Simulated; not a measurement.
Run report: La2NiO4, geometry relaxation (part 1 of 3)

System: La2NiO4 (21 atoms in the cell).
Method: DFT PBE+U, scalar-relativistic, plane waves, PAW, Ueff = 6.2 eV on Ni d, spin-polarised.

The structure derives from an entry of the Crystallography Open Database. It belongs to a series of runs on one base structure; here: the perfect supercell shaken and relaxed. Figures and captions count atoms from 1; the log counts them from 0 in places.

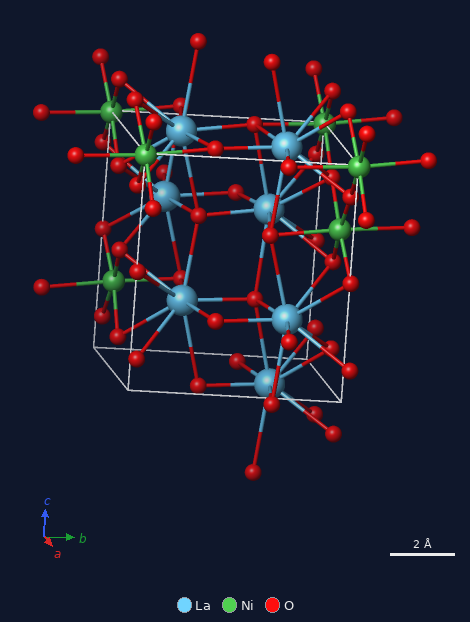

**Figure 1.** The input geometry (ball-and-stick view of the cell of the calculation, seen slightly off an axis; bonded neighbours outside the cell are drawn too). An atom can appear more than once, as a periodic image.

Key numbers

| quantity | value |
| --- | --- |
| outcome | converged |
| space group (tolerance 0.01 Å) | P1 (1) |
| electrons treated | 192 |
| free energy | −61849.1781 eV |
| Fermi energy | 13.335 eV |
| gap on the k-point mesh | 1.05 eV |
| net moment of the cell | 6.00 μB |
| integrated absolute moment | 6.12 μB |
| final volume | 292.02 Å³ |
| largest force (length of the vector) at the end | 0.016 eV/Å |
| final cell | a = 5.575 Å, b = 6.856 Å, c = 8.815 Å, α = 82.61°, β = 71.57°, γ = 66.01° |
| hardware | 8 threads of Arm Neoverse V1, 24 GiB of memory available, shared host |
| wall time | 4.9 min (CPU time 38 min) |
| peak memory | 2.3 GiB |

Remarks

The electronic state found may not be the lowest one.

Input file
```yaml
crystal:
  lattice:
    - [-3.9419649789, -3.9419649789, 0.0]
    - [-1.9709824895, -1.9709824895, 6.2641908497]
    - [-7.8839299578, 3.9419649789, 0.0]
  atoms:
    - { symbol: La, position: [0.2953959608, 0.7209991459, 0.6728866787] }
    - { symbol: La, position: [0.9667752413, 0.7248683925, 0.3292366227] }
    - { symbol: La, position: [0.6413148485, 0.7220507288, 0.9983218187] }
    - { symbol: La, position: [0.0244681261, 0.2766811533, 0.655659522] }
    - { symbol: La, position: [0.6910290026, 0.2770289136, 0.3375079168] }
    - { symbol: La, position: [0.371686044, 0.2720411595, 0.9942192259] }
    - { symbol: Ni, position: [0.6799093014, -0.0089474176, 0.6690847061], spin: 1.84 }
    - { symbol: Ni, position: [0.3273780529, 0.0140292186, 0.3390903779], spin: 1.84 }
    - { symbol: Ni, position: [1.0004562275, 0.0036432715, -0.0072590972], spin: 1.84 }
    - { symbol: O, position: [0.331695048, -0.0025987731, 0.8270586265] }
    - { symbol: O, position: [1.0033536802, 0.0040215817, 0.5010011843] }
    - { symbol: O, position: [0.6749753913, -0.008589394, 0.1664218761] }
    - { symbol: O, position: [0.491650389, 0.002820689, 0.5003698427] }
    - { symbol: O, position: [0.1705979604, -6.21713e-05, 0.1625219687] }
    - { symbol: O, position: [0.8241481969, 0.0055920299, 0.8339098669] }
    - { symbol: O, position: [0.4762600554, 0.3628682459, 0.6599642515] }
    - { symbol: O, position: [0.1513092089, 0.3594075978, 0.3362692386] }
    - { symbol: O, position: [0.8168042794, 0.3585104698, 0.0037833946] }
    - { symbol: O, position: [0.8512161408, 0.6384926009, 0.6583194933] }
    - { symbol: O, position: [0.5204129853, 0.6460421956, 0.3300385611] }
    - { symbol: O, position: [0.1767945428, 0.6454273447, 0.0048639867] }
basis:
  ecutwfc: 420
  xc_grid: 2
kpoints:
  mp_grid: { grid: [3, 3, 3], shift: [0.0, 0.0, 0.0] }
hamiltonian:
  xc: pbe
  hubbard: { sites: [{ species: Ni, l: d, u_eff: 6.2 }] }
scf:
  occupations: { method: gaussian, width: 0.02 }
  lower_state_search: "off"
output:
  forces: true
  stress: false
  eigenvalues: true
  populations: true
magnetization:
  spin_polarized: true
relax:
  adjacent_minimum: "off"
  f_tol: 0.03
  max_steps: 25
```

Run as:
```bash
dft run input.yaml --threads 8 --pin off --max-ram 14336MiB --backend cpu --events-out ev --progress --plain --runs-dir out
```

Output
```
La: projections on atomic orbitals take those of the free atom [Kr 4d10] 4f0 5s2 5p6 5d1 6s2, of charge +0.00 (hamiltonian.pseudopotentials.projection_atoms); the dataset's partial waves leave at most 1.9e-5 of an orbital's norm unspanned inside its sphere
Ni: projections on atomic orbitals take those of the free atom [Ne] 3s2 3p6 3d8 4s2, of charge +0.00 (hamiltonian.pseudopotentials.projection_atoms); the dataset's partial waves leave at most 1.6e-6 of an orbital's norm unspanned inside its sphere
O: projections on atomic orbitals take those of the free atom [He] 2s2 2p4, of charge +0.00 (hamiltonian.pseudopotentials.projection_atoms); the dataset's partial waves leave at most 1.9e-8 of an orbital's norm unspanned inside its sphere
Engine: dft, aarch64-unknown-linux-gnu
Pseudopotentials: kind: paw
Pseudopotential: La, paw, valence charge 11, recommended cutoff 420 eV (normal), La.paw
Pseudopotential: Ni, paw, valence charge 18, recommended cutoff 420 eV (normal), Ni.paw
Pseudopotential: O, paw, valence charge 6, recommended cutoff 420 eV (normal), O.paw
Functional definition: PBE
  parameter kappa = 0.804
  parameter beta = 0.06672455060314922
  exchange = pbe_x(kappa = kappa, mu = beta*pi^2/3)
  correlation = pbe_c(beta = beta)
Crystal: 21 atoms, lattice volume = 292.019 Å³
Basis set: ecut = 420 eV, 5735 PW (Γ), exchange–correlation on 80×96×120 points (8 copies of the dense FFT grid, shifted against one another)
Bands: 120, of which v1, the nominal top of the filled ones, is band 96 counted from 1 (95 counted from 0)
Symmetry: 1 space group operations
Space group: P1 (ITA 1), of the structure as read, at distance tolerance 6.6e-5 Å
Magnetic group: BNS 1.1 (UNI 1), of the structure as read, at distance tolerance 6.6e-5 Å
k-points: 14 of 27 (time reversal used)
Non-local potential: La, projectors of the file, l = 0: 3, l = 1: 2, l = 2: 2, l = 3: 3
Non-local potential: Ni, projectors of the file, l = 0: 3, l = 1: 2, l = 2: 3, l = 3: 1
Non-local potential: O, projectors of the file, l = 0: 2, l = 1: 2, l = 2: 1
PAW form: soft (Blöchl's): semilocal exchange-correlation on the pseudo side does not see the compensation charge
PAW one-centre angular grid: La, 590 points (default); XC on 64 Gauss nodes
PAW one-centre angular grid: Ni, 590 points (default); XC on 64 Gauss nodes
PAW one-centre angular grid: O, 110 points (default); XC on 64 Gauss nodes
Initial density: superposition of atomic densities (chi_scale 0.1, normalization cell, long waves kept (reshape's long-wave potential 0.06 eV rms))
Starting moments: Σ|m| = 5.52 μB on 3 of 21 sites
Initial wavefunctions: pseudopotential atomic-orbital guess
Functional: x = pbe(κ = 0.804, μ = 0.2195149727645171), c = pbe(β = 0.06672455060314922)
SCF iter   1: F=—  HF=-61848.938938 eV  |F-HF|=—  |Δ(HF+E_count)|=         —  Δρ=1.41e-1 (↑4.75e-2 ↓1.41e-1)  dr2=6.80e1  dr2_m=9.44e0  M=2.201 μB ∫|m|=2.350 μB  β_m=0.30  ethr=3.10e-3  ⟨swp⟩=4.8  Hψ=11193  notcnv=0
preconditioner: auto → Kerker (q_TF=auto, 2.544 Å⁻¹)  [metal: Δε(μ)=0.018 eV  Ē_g=10.218 eV  σ=0.020 eV  W_gap=0.47  n_scr=80 (ndim 8)  ℏωp=27.1 eV  f_vac=0.000  D(μ)=5.38/eV (n_scr^D=30)]
spin=Collinear: Kerker preconditioning applied to the charge; magnetization (m = ρ↑ − ρ↓) channel mixes plain (no charge-response kernel on spin).
SCF iter   2: F=—  HF=-61843.041112 eV  |F-HF|=—  |Δ(HF+E_count)|=    5.90e0  Δρ=3.74e-2 (↑2.84e-2 ↓3.74e-2)  dr2=4.93e0  dr2_m=8.25e-1  M=5.556 μB ∫|m|=5.766 μB  β_m=0.30  ethr=3.10e-3  ⟨swp⟩=4.1  Hψ=7225  notcnv=0  defer=511
preconditioner: auto → Resta (q_TF=auto, 2.544 Å⁻¹)  ε∞=7.6  [insulator: Δε(μ)=0.037 eV  Ē_g=10.539 eV  σ=0.020 eV  W_gap=0.55  n_scr=80 (ndim 8)  ℏωp=27.1 eV  f_vac=0.000  D(μ)=5.53/eV (n_scr^D=30)  ε∞_Penn≈7.6]
spin=Collinear: Resta preconditioning applied to the charge; magnetization (m = ρ↑ − ρ↓) channel mixes plain (no charge-response kernel on spin).
SCF iter   3: F=—  HF=-61844.811805 eV  |F-HF|=—  |Δ(HF+E_count)|=    1.77e0  Δρ=2.65e-2 (↑1.56e-2 ↓2.65e-2)  dr2=1.81e0  dr2_m=5.17e-1  M=5.556 μB ∫|m|=5.670 μB  β_m=0.30  ethr=2.57e-3  ⟨swp⟩=3.7  Hψ=6836  notcnv=0  defer=504
Mixer restart at iter 3: flushing history
spin-set hold released at iteration 3 (the charge has settled, or the pull on large starting moments outlasts its swing): the magnetisation degrees of freedom join the quasi-Newton model from the next iteration; the mixer history was flushed
SCF iter   4: F=—  HF=-61846.288656 eV  |F-HF|=—  |Δ(HF+E_count)|=    1.48e0  Δρ=2.22e-2 (↑1.12e-2 ↓2.22e-2)  dr2=1.29e0  dr2_m=3.29e-1  M=5.991 μB ∫|m|=6.098 μB  β_m=0.65  ethr=9.42e-4  ⟨swp⟩=3.2  Hψ=4407  notcnv=0  defer=492
SCF iter   5: F=—  HF=-61848.812257 eV  |F-HF|=—  |Δ(HF+E_count)|=    2.52e0  Δρ=8.62e-3 (↑7.34e-3 ↓8.62e-3)  dr2=4.38e-1  dr2_m=2.11e-2  M=6.000 μB ∫|m|=6.153 μB  β_m=0.65  ethr=6.73e-4  ⟨swp⟩=5.9  Hψ=8354  notcnv=0  defer=508
SCF iter   6: F=—  HF=-61848.797366 eV  |F-HF|=—  |Δ(HF+E_count)|=   1.49e-2  Δρ=4.22e-3 (↑4.09e-3 ↓4.22e-3)  dr2=1.30e-1  dr2_m=8.43e-3  M=6.000 μB ∫|m|=6.154 μB  β_m=0.60  ethr=2.28e-4  ⟨swp⟩=5.7  Hψ=8304  notcnv=0  defer=527
SCF iter   7: F=—  HF=-61848.770261 eV  |F-HF|=—  |Δ(HF+E_count)|=   2.71e-2  Δρ=1.77e-3 (↑1.47e-3 ↓1.77e-3)  dr2=1.71e-2  dr2_m=2.95e-3  M=6.000 μB ∫|m|=6.138 μB  β_m=0.76  ethr=6.77e-5  ⟨swp⟩=5.9  Hψ=7660  notcnv=0  defer=507
SCF iter   8: F=—  HF=-61848.777541 eV  |F-HF|=—  |Δ(HF+E_count)|=   7.28e-3  Δρ=1.21e-3 (↑1.21e-3 ↓8.56e-4)  dr2=8.23e-3  dr2_m=7.15e-4  M=6.000 μB ∫|m|=6.126 μB  β_m=0.70  ethr=8.88e-6  ⟨swp⟩=4.6  Hψ=6706  notcnv=0  defer=494
SCF iter   9: F=—  HF=-61848.777912 eV  |F-HF|=—  |Δ(HF+E_count)|=   3.71e-4  Δρ=5.63e-4 (↑2.63e-4 ↓5.63e-4)  dr2=1.04e-3  dr2_m=2.63e-4  M=6.000 μB ∫|m|=6.122 μB  β_m=0.85  ethr=4.29e-6  ⟨swp⟩=3.6  Hψ=5782  notcnv=0  defer=497
SCF iter  10: F=—  HF=-61848.778681 eV  |F-HF|=—  |Δ(HF+E_count)|=   7.68e-4  Δρ=1.92e-4 (↑1.42e-4 ↓1.92e-4)  dr2=1.49e-4  dr2_m=4.56e-5  M=6.000 μB ∫|m|=6.121 μB  β_m=0.93  ethr=5.40e-7  ⟨swp⟩=2.0  Hψ=5497  notcnv=0  defer=494
SCF iter  11: F=—  HF=-61848.778786 eV  |F-HF|=—  |Δ(HF+E_count)|=   1.05e-4  Δρ=1.30e-4 (↑1.30e-4 ↓1.21e-4)  dr2=1.13e-4  dr2_m=7.19e-6  M=6.000 μB ∫|m|=6.121 μB  β_m=0.86  ethr=7.75e-8  ⟨swp⟩=2.0  Hψ=5565  notcnv=0  defer=494
SCF iter  12: F=-61848.778793 eV  HF=-61848.778791 eV  |F-HF|=2.10e-6  |Δ(HF+E_count)|=   4.47e-6  Δρ=4.75e-5 (↑1.83e-5 ↓4.75e-5)  dr2=5.12e-6  dr2_m=1.16e-6  M=6.000 μB ∫|m|=6.121 μB  ethr=1.17e-8  ⟨swp⟩=20.4  Hψ=27003  notcnv=0
SCF 1 converged in 12 iterations: F = -61848.778793 eV  dr2 = 5.12e-6
  greatest PAW one-centre occupation: 1.002 electrons in one spin orbital (limit 2), on the Ni atom at site 7 (counted from 0), in its partial waves of l = 1
relax step   1: F+E_penalty+E_count = -61848.77879278 eV  Δ(F+E_penalty+E_count) = +0.000e0 eV  max|allowed force component| = 1.860e0 eV/Å  Δτ_max = 0.0000 Å  (12 SCF iters, dr2 threshold 2.25e-5 eV, accepted)
Initial density: handed on by an earlier stage of this run
Starting moments: Σ|m| = 5.52 μB on 3 of 21 sites; this step starts from the density that it was given
Initial wavefunctions: those handed on with the density
iter 1 solved again at ethr=5.06e-4 eV; its pass at ethr=3.10e-3 eV (dr2=9.72e-1 eV) is discarded
SCF iter   1: F=—  HF=-61848.638184 eV  |F-HF|=—  |Δ(HF+E_count)|=         —  Δρ=1.32e-2 (↑7.81e-3 ↓1.32e-2)  dr2=9.89e-1  dr2_m=8.11e-2  M=6.000 μB ∫|m|=6.123 μB  β_m=0.30  ethr=5.06e-4  ⟨swp⟩=1.4  Hψ=15818  notcnv=0  defer=432
preconditioner: auto → Resta (q_TF=auto, 2.544 Å⁻¹)  ε∞=6.6  [insulator: Δε(μ)=1.251 eV  Ē_g=11.434 eV  σ=0.020 eV  W_gap=1.00  n_scr=80 (ndim 8)  ℏωp=27.1 eV  f_vac=0.012  D(μ)=0.00/eV (n_scr^D=0)  ε∞_Penn≈6.6]
spin=Collinear: Resta preconditioning applied to the charge; magnetization (m = ρ↑ − ρ↓) channel mixes plain (no charge-response kernel on spin).
SCF iter   2: F=—  HF=-61848.590054 eV  |F-HF|=—  |Δ(HF+E_count)|=   4.81e-2  Δρ=8.78e-3 (↑4.80e-3 ↓8.78e-3)  dr2=3.89e-1  dr2_m=4.03e-2  M=6.000 μB ∫|m|=6.119 μB  β_m=0.51  ethr=5.06e-4  ⟨swp⟩=2.5  Hψ=3636  notcnv=0  defer=432
SCF iter   3: F=—  HF=-61848.584392 eV  |F-HF|=—  |Δ(HF+E_count)|=   5.66e-3  Δρ=2.55e-3 (↑1.62e-3 ↓2.55e-3)  dr2=5.11e-2  dr2_m=2.56e-3  M=6.000 μB ∫|m|=6.122 μB  β_m=0.53  ethr=2.03e-4  ⟨swp⟩=4.3  Hψ=5338  notcnv=0  defer=465
SCF iter   4: F=—  HF=-61848.579668 eV  |F-HF|=—  |Δ(HF+E_count)|=   4.72e-3  Δρ=5.51e-4 (↑4.82e-4 ↓5.51e-4)  dr2=2.67e-3  dr2_m=6.57e-5  M=6.000 μB ∫|m|=6.122 μB  β_m=0.65  ethr=2.66e-5  ⟨swp⟩=3.5  Hψ=6368  notcnv=0  defer=481
SCF iter   5: F=—  HF=-61848.579779 eV  |F-HF|=—  |Δ(HF+E_count)|=   1.11e-4  Δρ=3.75e-4 (↑2.89e-4 ↓3.75e-4)  dr2=9.16e-4  dr2_m=3.39e-5  M=6.000 μB ∫|m|=6.124 μB  β_m=0.67  ethr=1.39e-6  ⟨swp⟩=2.9  Hψ=5662  notcnv=0  defer=480
SCF iter   6: F=—  HF=-61848.579827 eV  |F-HF|=—  |Δ(HF+E_count)|=   4.83e-5  Δρ=1.46e-4 (↑8.31e-5 ↓1.46e-4)  dr2=5.90e-5  dr2_m=9.23e-6  M=6.000 μB ∫|m|=6.125 μB  β_m=0.83  ethr=5.21e-8  ⟨swp⟩=18.9  Hψ=25944  notcnv=0
SCF iter   7: F=—  HF=-61848.579924 eV  |F-HF|=—  |Δ(HF+E_count)|=   9.71e-5  Δρ=1.27e-4 (↑7.89e-5 ↓1.27e-4)  dr2=5.66e-5  dr2_m=5.43e-6  M=6.000 μB ∫|m|=6.125 μB  β_m=0.88  ethr=3.07e-8  ⟨swp⟩=9.5  Hψ=15897  notcnv=0
SCF iter   8: F=-61848.579993 eV  HF=-61848.579989 eV  |F-HF|=3.89e-6  |Δ(HF+E_count)|=   6.53e-5  Δρ=7.33e-5 (↑3.39e-5 ↓7.33e-5)  dr2=1.38e-5  dr2_m=2.49e-6  M=6.000 μB ∫|m|=6.125 μB  ethr=2.95e-8  ⟨swp⟩=8.4  Hψ=15388  notcnv=0
SCF 2 converged in 8 iterations: F = -61848.579993 eV  dr2 = 1.38e-5
relax step   2: F+E_penalty+E_count = -61848.57999316 eV  Δ(F+E_penalty+E_count) = +1.988e-1 eV  max|allowed force component| = 1.689e0 eV/Å  Δτ_max = 0.1949 Å  (8 SCF iters, dr2 threshold 1.00e-4 eV, rejected (line search))
[... from here on the SCF iterations and repeated set-up lines of each step are left out, up to the last step ...]
SCF 3 converged in 16 iterations: F = -61849.144156 eV  dr2 = 1.09e-8
relax step   3: F+E_penalty+E_count = -61849.14415574 eV  Δ(F+E_penalty+E_count) = -3.654e-1 eV  max|allowed force component| = 1.085e-1 eV/Å  Δτ_max = 0.0975 Å  (16 SCF iters, accepted)
SCF 4 converged in 15 iterations: F = -61849.153158 eV  dr2 = 5.44e-8
relax step   4: F+E_penalty+E_count = -61849.15315753 eV  Δ(F+E_penalty+E_count) = -9.002e-3 eV  max|allowed force component| = 4.703e-2 eV/Å  Δτ_max = 0.0666 Å  (15 SCF iters, accepted)
SCF 5 converged in 16 iterations: F = -61849.160800 eV  dr2 = 3.72e-8
relax step   5: F+E_penalty+E_count = -61849.16080034 eV  Δ(F+E_penalty+E_count) = -7.643e-3 eV  max|allowed force component| = 1.689e-1 eV/Å  Δτ_max = 0.1463 Å  (16 SCF iters, accepted)
SCF 6 converged in 10 iterations: F = -61849.178039 eV  dr2 = 2.92e-6
relax step   6: F+E_penalty+E_count = -61849.17803936 eV  Δ(F+E_penalty+E_count) = -1.724e-2 eV  max|allowed force component| = 1.475e-2 eV/Å  Δτ_max = 0.0793 Å  (10 SCF iters, dr2 threshold 5.35e-6 eV, accepted)
iter 1 solved again at ethr=1.52e-9 eV; its pass at ethr=3.10e-3 eV (dr2=2.92e-6 eV) is discarded
SCF iter   1: F=—  HF=-61849.178038 eV  |F-HF|=—  |Δ(HF+E_count)|=         —  Δρ=3.64e-5 (↑1.47e-5 ↓3.64e-5)  dr2=2.92e-6  dr2_m=6.95e-7  M=6.000 μB ∫|m|=6.119 μB  β_m=0.30  ethr=1.52e-9  ⟨swp⟩=1.0  Hψ=7952  notcnv=0
preconditioner: auto → Resta (q_TF=auto, 2.544 Å⁻¹)  ε∞=6.6  [insulator: Δε(μ)=1.050 eV  Ē_g=11.488 eV  σ=0.020 eV  W_gap=1.00  n_scr=80 (ndim 8)  ℏωp=27.1 eV  f_vac=0.008  D(μ)=0.00/eV (n_scr^D=0)  ε∞_Penn≈6.6]
spin=Collinear: Resta preconditioning applied to the charge; magnetization (m = ρ↑ − ρ↓) channel mixes plain (no charge-response kernel on spin).
SCF iter   2: F=—  HF=-61849.178039 eV  |F-HF|=—  |Δ(HF+E_count)|=   1.21e-6  Δρ=3.03e-5 (↑6.33e-6 ↓3.03e-5)  dr2=1.00e-6  dr2_m=5.72e-7  M=6.000 μB ∫|m|=6.119 μB  β_m=0.65  ethr=1.52e-9  ⟨swp⟩=2.0  Hψ=3959  notcnv=0
SCF iter   3: F=—  HF=-61849.178044 eV  |F-HF|=—  |Δ(HF+E_count)|=   4.09e-6  Δρ=2.35e-5 (↑6.59e-6 ↓2.35e-5)  dr2=7.76e-7  dr2_m=3.22e-7  M=6.000 μB ∫|m|=6.119 μB  β_m=0.82  ethr=5.21e-10  ⟨swp⟩=2.5  Hψ=6070  notcnv=0
SCF iter   4: F=—  HF=-61849.178050 eV  |F-HF|=—  |Δ(HF+E_count)|=   6.51e-6  Δρ=1.28e-5 (↑7.21e-6 ↓1.28e-5)  dr2=5.48e-7  dr2_m=6.20e-8  M=6.000 μB ∫|m|=6.119 μB  β_m=0.91  ethr=4.04e-10  ⟨swp⟩=3.0  Hψ=6434  notcnv=0
SCF iter   5: F=—  HF=-61849.178051 eV  |F-HF|=—  |Δ(HF+E_count)|=   1.03e-6  Δρ=1.06e-5 (↑6.69e-6 ↓1.06e-5)  dr2=4.06e-7  dr2_m=3.94e-8  M=6.000 μB ∫|m|=6.119 μB  β_m=0.96  ethr=2.86e-10  ⟨swp⟩=2.5  Hψ=6179  notcnv=0
SCF iter   6: F=—  HF=-61849.178052 eV  |F-HF|=—  |Δ(HF+E_count)|=   9.26e-7  Δρ=6.98e-6 (↑3.89e-6 ↓6.98e-6)  dr2=1.39e-7  dr2_m=2.08e-8  M=6.000 μB ∫|m|=6.119 μB  β_m=0.98  ethr=2.12e-10  ⟨swp⟩=2.5  Hψ=6177  notcnv=0
SCF iter   7: F=—  HF=-61849.178053 eV  |F-HF|=—  |Δ(HF+E_count)|=   7.71e-7  Δρ=7.12e-6 (↑5.59e-6 ↓7.12e-6)  dr2=2.92e-7  dr2_m=9.81e-9  M=6.000 μB ∫|m|=6.119 μB  β_m=0.88  ethr=5.21e-11  ⟨swp⟩=8.2  Hψ=15586  notcnv=0
SCF iter   8: F=-61849.178053 eV  HF=-61849.178053 eV  |F-HF|=1.18e-8  |Δ(HF+E_count)|=   2.97e-7  Δρ=2.21e-6 (↑1.01e-6 ↓2.21e-6)  dr2=1.09e-8  dr2_m=2.56e-9  M=6.000 μB ∫|m|=6.119 μB  ethr=5.21e-11  ⟨swp⟩=4.1  Hψ=14800  notcnv=0
SCF 7 converged in 8 iterations: F = -61849.178053 eV  dr2 = 1.09e-8
relax step   7: F+E_penalty+E_count = -61849.17805313 eV  Δ(F+E_penalty+E_count) = -1.377e-5 eV  max|allowed force component| = 1.478e-2 eV/Å  Δτ_max = 0.0000 Å  (8 SCF iters, accepted)
```
